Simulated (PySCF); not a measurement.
**Run report: NaI, single-point calculation**

- system: NaI (Sodium Iodide), multiplicity 3
- method: wB97X/def2-TZVP, UKS, core potentials def2-svp (PySCF 2.14.0)

The geometry is that of the parent species in another charge or spin state. The geometry comes from this level: GFN2-xTB.

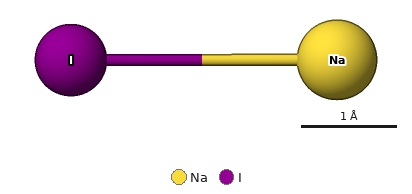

**Figure 1.** The structure as given in the input (ball-and-stick view, seen on its broad side). Sticks mark near contacts.

### Input (run.py)
```python
from pyscf import gto, dft

mol = gto.M(
    atom='input.xyz',
    ecp={'I': 'def2-svp'},
    basis='def2-tzvp',
    spin=2,
    max_memory=1860,
    charge=0,
    verbose=4,
)

ks = dft.UKS(mol)
ks.xc = 'wb97x'
ks.grids.level = 5
ks.conv_tol = 1e-10
ks.kernel()
if not ks.converged:
    ks = ks.newton().run(ks.mo_coeff, ks.mo_occ)

e_final = ks.e_tot
print('E = %.10f Eh' % e_final)
```

### File input.xyz
```
2
INa
Na     0.000000     0.000000     0.000000
I      0.000000     0.000000     2.803120
```

Hardware: 1 thread of Arm Neoverse V2, 24 GiB of memory available, shared host.

Command:
```bash
OMP_NUM_THREADS=1 python run.py
```

### Log
```
PySCF version 2.14.0

[INPUT] num. atoms = 2
[INPUT] num. electrons = 36
[INPUT] charge = 0
[INPUT] spin (= nelec alpha-beta = 2S) = 2
[INPUT] symmetry False subgroup None
[INPUT] Mole.unit = angstrom
[INPUT] Symbol           X                Y                Z      unit          X                Y                Z       unit  Magmom
[INPUT]  1 Na     0.000000000000   0.000000000000   0.000000000000 AA    0.000000000000   0.000000000000   0.000000000000 Bohr   0.0
[INPUT]  2 I      0.000000000000   0.000000000000   2.803120000000 AA    0.000000000000   0.000000000000   5.297129094291 Bohr   0.0

nuclear repulsion = 51.9149137400468
number of shells = 28
number of NR pGTOs = 148
number of NR cGTOs = 82
basis = def2-tzvp
ecp = {'I': 'def2-svp'}

******** <class 'pyscf.dft.uks.UKS'> ********
method = UKS
initial guess = minao
damping factor = 0
level_shift factor = 0
DIIS = <class 'pyscf.scf.diis.CDIIS'>
diis_start_cycle = 1
diis_space = 8
diis_damp = 0
SCF conv_tol = 1e-10
SCF conv_tol_grad = None
SCF max_cycles = 50
direct_scf = True
direct_scf_tol = 1e-13
number electrons alpha = 19  beta = 17
XC library pyscf.dft.libxc version 7.0.0
    S. Lehtola, C. Steigemann, M. J.T. Oliveira, and M. A.L. Marques.,  SoftwareX 7, 1–5 (2018)
XC functionals = wb97x
radial grids:
    Treutler-Ahlrichs [JCP 102, 346 (1995); DOI:10.1063/1.469408] (M4) radial grids

becke partition: Becke, JCP 88, 2547 (1988); DOI:10.1063/1.454033
pruning grids: <function nwchem_prune>
grids dens level: 5
symmetrized grids: False
atomic radii adjust function: <function treutler_atomic_radii_adjust>
small_rho_cutoff = 0
Set gradient conv threshold to 1e-05
tot grids = 87424
init E= -417.612735841359
  alpha nocc = 19  HOMO = -0.369324149965394  LUMO = -0.324352207132436

WARN: beta  nocc = 17  HOMO -1.13056304677787 >= LUMO -1.13056304677785

WARN: HOMO -0.369324149965394 >= LUMO -1.13056304677785

cycle= 1 E= -458.712863649059  delta_E= -41.1  |g|= 2.06  |ddm|= 13.5
  alpha nocc = 19  HOMO = -0.0485022501900119  LUMO = 0.1633284781216
  beta  nocc = 17  HOMO = -0.0887349795671414  LUMO = 0.0851047727664351
  HOMO = -0.04850225019  LUMO = 0.0851047727664  gap/eV = 3.63563
cycle= 2 E= -459.464938833676  delta_E= -0.752  |g|= 1.51  |ddm|= 5.21
  alpha nocc = 19  HOMO = -0.126831927980717  LUMO = 0.140656809424447
  beta  nocc = 17  HOMO = -0.3655567987309  LUMO = -0.13697756867726

WARN: HOMO -0.126831927980717 >= LUMO -0.13697756867726

cycle= 3 E= -459.96728641155  delta_E= -0.502  |g|= 0.0503  |ddm|= 1.46
  alpha nocc = 19  HOMO = -0.155417355822351  LUMO = 0.128312777823441
  beta  nocc = 17  HOMO = -0.404228096733923  LUMO = -0.163425977111714

WARN: HOMO -0.155417355822351 >= LUMO -0.163425977111714

cycle= 4 E= -459.972111405036  delta_E= -0.00482  |g|= 0.0186  |ddm|=  0.2
  alpha nocc = 19  HOMO = -0.157542808270968  LUMO = 0.134800664346158
  beta  nocc = 17  HOMO = -0.406502442390964  LUMO = -0.165448010623827

WARN: HOMO -0.157542808270968 >= LUMO -0.165448010623827

cycle= 5 E= -459.973286069523  delta_E= -0.00117  |g|= 0.0113  |ddm|= 0.121
  alpha nocc = 19  HOMO = -0.158786345208185  LUMO = 0.138666408239704
  beta  nocc = 17  HOMO = -0.407947778384987  LUMO = -0.166659658839627

WARN: HOMO -0.158786345208185 >= LUMO -0.166659658839627

cycle= 6 E= -459.973600363379  delta_E= -0.000314  |g|= 0.0044  |ddm|= 0.0581
  alpha nocc = 19  HOMO = -0.158705491088554  LUMO = 0.142286219566143
  beta  nocc = 17  HOMO = -0.409405922101192  LUMO = -0.167861852190661

WARN: HOMO -0.158705491088554 >= LUMO -0.167861852190661

cycle= 7 E= -459.973729421474  delta_E= -0.000129  |g|= 0.00205  |ddm|= 0.0417
  alpha nocc = 19  HOMO = -0.158577246365148  LUMO = 0.143085855950299
  beta  nocc = 17  HOMO = -0.410483532671419  LUMO = -0.168857715209157

WARN: HOMO -0.158577246365148 >= LUMO -0.168857715209157

cycle= 8 E= -459.973759902877  delta_E= -3.05e-05  |g|= 0.000803  |ddm|= 0.0202
  alpha nocc = 19  HOMO = -0.158617375515675  LUMO = 0.142991045256666
  beta  nocc = 17  HOMO = -0.410891042212998  LUMO = -0.169249709357381

WARN: HOMO -0.158617375515675 >= LUMO -0.169249709357381

cycle= 9 E= -459.973763840064  delta_E= -3.94e-06  |g|= 0.000239  |ddm|= 0.0082
  alpha nocc = 19  HOMO = -0.158610932005331  LUMO = 0.142897063208415
  beta  nocc = 17  HOMO = -0.410977029462101  LUMO = -0.169329308394111

WARN: HOMO -0.158610932005331 >= LUMO -0.169329308394111

cycle= 10 E= -459.973764144402  delta_E= -3.04e-07  |g|= 6.03e-05  |ddm|= 0.00259
  alpha nocc = 19  HOMO = -0.158595874332086  LUMO = 0.142845282648558
  beta  nocc = 17  HOMO = -0.410991188197361  LUMO = -0.169343323598589

WARN: HOMO -0.158595874332086 >= LUMO -0.169343323598589

cycle= 11 E= -459.973764159796  delta_E= -1.54e-08  |g|= 2.19e-05  |ddm|= 0.000536
  alpha nocc = 19  HOMO = -0.15859635546984  LUMO = 0.142826291851961
  beta  nocc = 17  HOMO = -0.411006913514971  LUMO = -0.169359041611919

WARN: HOMO -0.15859635546984 >= LUMO -0.169359041611919

cycle= 12 E= -459.973764163101  delta_E= -3.31e-09  |g|= 6.49e-06  |ddm|= 0.000352
  alpha nocc = 19  HOMO = -0.158594911011676  LUMO = 0.142820401187467
  beta  nocc = 17  HOMO = -0.411009328700061  LUMO = -0.169361409292236

WARN: HOMO -0.158594911011676 >= LUMO -0.169361409292236

cycle= 13 E= -459.973764163345  delta_E= -2.44e-10  |g|= 1.83e-06  |ddm|= 0.00013
  alpha nocc = 19  HOMO = -0.158594782334475  LUMO = 0.142820204279137
  beta  nocc = 17  HOMO = -0.41101012020623  LUMO = -0.169362144053359

WARN: HOMO -0.158594782334475 >= LUMO -0.169362144053359

cycle= 14 E= -459.973764163366  delta_E= -2.09e-11  |g|= 6.85e-07  |ddm|= 3.91e-05
  alpha nocc = 19  HOMO = -0.158594789560318  LUMO = 0.142820426035002
  beta  nocc = 17  HOMO = -0.411010178945116  LUMO = -0.169362182020755
```

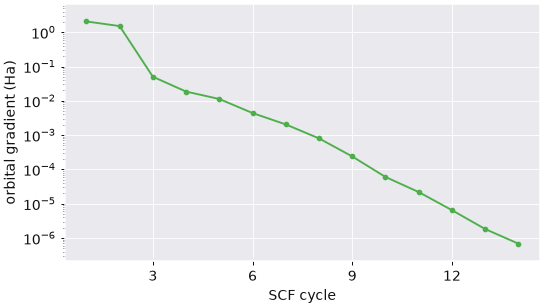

**Figure 2.** Convergence of the self-consistent field: orbital gradient against the SCF cycle. The residual falls at every step.

```
WARN: HOMO -0.158594789560318 >= LUMO -0.169362182020755

Extra cycle  E= -459.973764163367  delta_E= -3.98e-13  |g|= 4.19e-07  |ddm|= 5.99e-06
converged SCF energy = -459.973764163367  <S^2> = 2.0032961  2S+1 = 3.0021966
E = -459.9737641634 Eh
```

### Results in brief

- outcome: converged
- total energy: −459.973764 hartree
- basis functions: 82
- ⟨S²⟩: 2.003
- dipole moment: 4.08 D
- wall time: 19 s
- peak memory: 0.39 GiB

Further notes kept with the run: logged alpha LUMO and gap are faulty.
